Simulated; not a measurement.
# ZnSe: the dielectric function

Stilleite (ZnSe), cubic, space group F4̄3m (No. 216), with a = 5.668 Å. The run used PBEsol, from independent transitions between the bands, on a mesh of 10 × 10 × 10 k-points with the bands interpolated in between, with Gaussian lines of 0.17 eV full width.

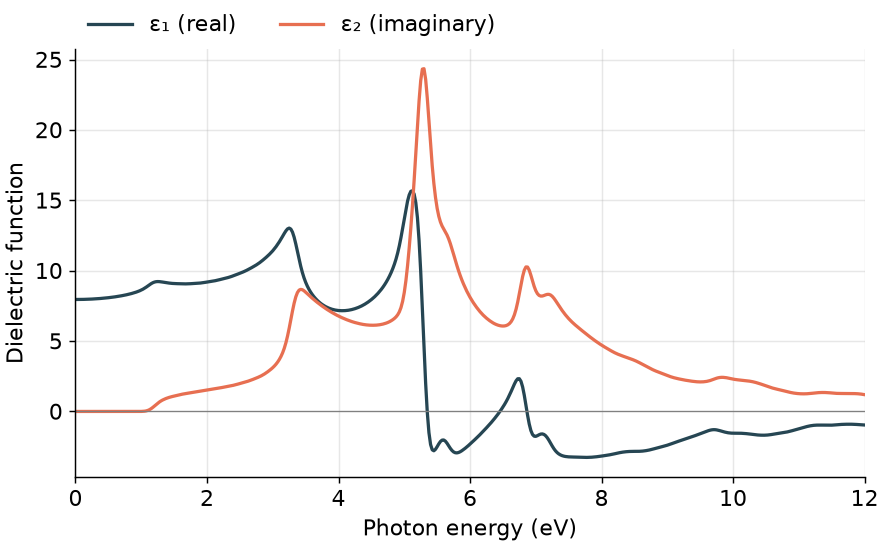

## Questions

1. What refractive index does the plot give for light well below the gap?
2. At which photon energy is ε₂ largest?

## Answers

1. √7.96 = 2.82.
2. At 5.3 eV.

Excitons are missing, so measured absorption is stronger near its onset. Local fields are left out too. PBEsol as a rule gives too small a gap, so direct absorption probably starts at a higher energy in the real crystal.

Values given without a source come from calculations.

Cost of the run (SCF, optical response and bands, PBEsol, ZnSe, 2 atoms, k-mesh 7×7×7, cutoff 420 eV, dense mesh 10×10×10): 9.9 s of wall time on 4 threads of Arm Neoverse V2, shared host.
